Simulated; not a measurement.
**Al: single-point calculation**

- system: Al (C2/m, 2 atoms in the cell)
- method: DFT, PBEsol, plane waves, PAW, no spin polarisation

The structure derives from an entry of the Crystallography Open Database.

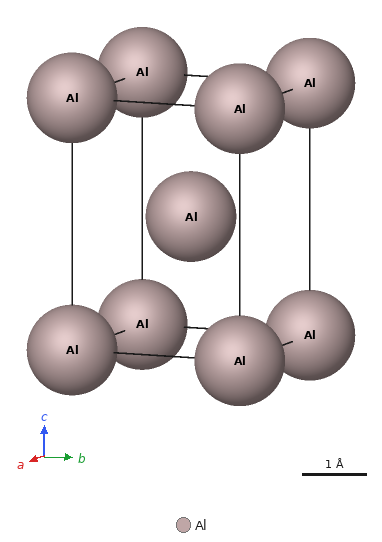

Fig. 1: The structure as given in the input (spheres-only view of the reduced cell, seen slightly off an axis). An atom can appear more than once, as a periodic image.

Input:
```yaml
crystal:
  lattice:
    - [4.0125012804, 0.0, 0.0188709205]
    - [0.0, 4.0125456554, 0.0]
    - [-1.9967995986, 0.0, 2.0062005558]
  atoms:
    - { symbol: Al, position: [0.0, 0.0, 0.0] }
    - { symbol: Al, position: [0.5, 0.5, 0.0] }
basis:
  ecutwfc: 420
  ecutrho_ratio: 8
kpoints:
  mp_grid: { grid: [3, 3, 6] }
hamiltonian:
  xc: pbesol
scf:
  occupations: { method: gaussian, width: 0.1 }
output:
  forces: true
  eigenvalues: true
  stress: true
```

Run on 2 threads of Intel Xeon (Granite Rapids), 32 GiB of memory available, shared host.

Command:
```bash
dft run input.yaml --threads 2 --pin off --max-ram 5120MiB --backend cpu --events-out ev --progress --plain --runs-dir out
```

What the program printed:
```
Engine: dft, x86_64-unknown-linux-gnu
Pseudopotentials: kind: paw
Pseudopotential: Al, paw, valence charge 3, recommended cutoff 420 eV (normal), Al.paw
Functional definition: PBEsol
  exchange = pbesol_x
  correlation = pbesol_c
Crystal: 2 atoms, lattice volume = 32.452 Å³
Basis set: ecut = 420 eV, 645 PW (Γ), exchange–correlation on 80×80×54 points (8 copies of the dense FFT grid, shifted against one another)
Bands: 7, of which v1, the nominal top of the filled ones, is band 3 counted from 1 (2 counted from 0)
Symmetry: 8 space group operations
Space group: C2/m (ITA 12), of the structure as read, at distance tolerance 3.2e-5 Å
k-points: 20 of 54
Non-local potential: Al, projectors of the file, l = 0: 2, l = 1: 2, l = 2: 1
PAW form: soft (Blöchl's): semilocal exchange-correlation on the pseudo side does not see the compensation charge
PAW frozen core: Al, regenerated for the run's functional, and the local potential with it (the file was generated under x = pbe(κ = 0.804, μ = 0.2195149727645171), c = pbe(β = 0.06672455060314922))
PAW one-centre angular grid: Al, 110 points (default); XC on 64 Gauss nodes
Initial density: superposition of atomic densities (neutral atoms: chi_scale 0, normalization atom), corrected by the library's trained network
Initial wavefunctions: pseudopotential atomic-orbital guess
Functional: x = pbesol(κ = 0.804, μ = 0.12345679012345678), c = pbesol(β = 0.046)
SCF iter   1: F=—  HF=-1049.090706 eV  |F-HF|=—  |Δ(HF+E_count)|=         —  Δρ=3.35e-3  dr2=3.39e-3  ethr=1.77e-3  ⟨swp⟩=5.0  Hψ=1149  notcnv=0
preconditioner: auto → none  [insulator: Δε(μ)=0.986 eV  Ē_g=9.155 eV  σ=0.100 eV  W_gap=0.56  n_scr=2 (ndim 8)  ℏωp=16.0 eV  f_vac=0.000  D(μ)=1.94/eV (n_scr^D=20)  ε∞_Penn≈4.0]
SCF iter   2: F=—  HF=-1049.090252 eV  |F-HF|=—  |Δ(HF+E_count)|=   4.54e-4  Δρ=1.57e-3  dr2=7.38e-4  ethr=5.65e-5  ⟨swp⟩=1.0  Hψ=300  notcnv=0
SCF iter   3: F=—  HF=-1049.090111 eV  |F-HF|=—  |Δ(HF+E_count)|=   1.41e-4  Δρ=3.66e-5  dr2=3.71e-7  ethr=1.23e-5  ⟨swp⟩=1.0  Hψ=135  notcnv=0
SCF iter   4: F=—  HF=-1049.090111 eV  |F-HF|=—  |Δ(HF+E_count)|=   8.97e-8  Δρ=5.11e-6  dr2=7.89e-9  ethr=6.18e-9  ⟨swp⟩=2.3  Hψ=194  notcnv=0
iter 5 did not close the SCF: its close was put off for the readings that it lacked (scf_convergence_deferred on its scf_iter line)
SCF iter   5: F=-1049.090111 eV  HF=-1049.090111 eV  |F-HF|=6.82e-13  |Δ(HF+E_count)|=   1.09e-9  Δρ=4.83e-7  dr2=4.87e-11  ethr=1.32e-10  ⟨swp⟩=1.2  Hψ=143  notcnv=0
SCF iter   6: F=-1049.090111 eV  HF=-1049.090111 eV  |F-HF|=2.27e-13  |Δ(HF+E_count)|=  1.55e-11  Δρ=4.07e-8  dr2=2.04e-13  ethr=1.00e-12  ⟨swp⟩=1.6  Hψ=441  notcnv=0
SCF 1 converged in 6 iterations: F = -1049.090111 eV  dr2 = 2.04e-13
  greatest PAW one-centre occupation: 0.454 electrons in one spin orbital (limit 2), on the Al atom at site 1 (counted from 0), in its partial waves of l = 0
SCF converged after 6 iterations
Free energy (F): -1049.090111 eV
Harris-Foulkes:  -1049.090111 eV  (|F-HF|=2.27e-13)
Internal energy: -1049.080228 eV  (E = F + TS)
E sigma→0 (E₀):  -1049.085170 eV
Entropy (-TS):   -0.009883 eV (-4.941 meV/atom)
Fermi energy:    8.403913 eV
--- Per-component energies (eV) ---
  E_band       = 21.551395
  E_kinetic    = 46.036230
  E_local      = 20.088620  (includes V_loc(G=0)·N_el)
  E_nonlocal   = 20.886839
  E_hartree    = 0.185963
  E_xc         = -79.007510
  E_vxc        = -58.565404  (∫ρ·V_xc dr)
  E_paw        = -909.456626  (= ΣΔE_a)
  E_vpaw       = -7.266815  (= ΣTr[D̂ρ^β])
  E_aug_tail   = -0.000000  (compensation charges beyond the density's cutoff)
  E_ewald      = -147.852021
  E_core_change = 0.038278  (= ΣΔE_core)
  E_smearing   = -0.009883  (= −TS)
  E_closure    = 0.000000  (closes the sum)
  Σ components = -1049.090111   (vs F -1049.090111, Δ=0.00e0)
--- Forces (eV/Å), atoms counted from 1 ---
  atom   1  Al     0.00000000     0.00000000    -0.00000000
  atom   2  Al    -0.00000000     0.00000000     0.00000000
  max |Σ_I F_I| component: 2.47e-32 eV/Å
--- Stress (GPa, compression-positive) ---
       -1.098607       0.000000      -0.193428
        0.000000      -0.832583       0.000000
       -0.193428       0.000000       2.100753
  P = ⅓ Tr σ = 0.0565 GPa (0.565 kbar)
--- Band table (eV; the first three rows and the last of 20) ---
  k-point 0: bands = ["-3.1821", "5.1224", "6.4762", "13.2616", "13.5198", "13.8623", "17.2339"]
  k-point 1: bands = ["-2.1745", "6.0446", "7.4211", "8.8138", "10.4879", "17.0908", "17.1674"]
  k-point 2: bands = ["0.8026", "6.0432", "7.4237", "8.8204", "10.4802", "12.3686", "14.3079"]
  k-point 19: bands = ["-1.1557", "1.8265", "9.7157", "11.2225", "12.5240", "13.5398", "13.9910"]
```

Results in brief:

```csv
quantity,value
outcome,converged
space group (tolerance 0.01 Å),C2/m (12)
electrons treated,6
free energy,−1049.0901 eV
Fermi energy,8.404 eV
gap on the k-point mesh,none (metallic)
pressure,0.06 GPa
largest force (length of the vector),under 0.001 eV/Å
peak memory,0.32 GiB
```

Notes:

Settings chosen away from the usual ones: basis.ecutrho_ratio set to 8; kpoints.mp_grid.grid set to [3, 3, 6] (from [9, 9, 17]). These settings are looser than, or depart from, a standard set-up, so the numbers are not reference values for this system.

Time and hardware: the run behind this (2 atoms in its input) took 0.32 s on 2 threads of Intel Xeon 6975P-C (Granite Rapids). The machine was shared, and the program was a development build.
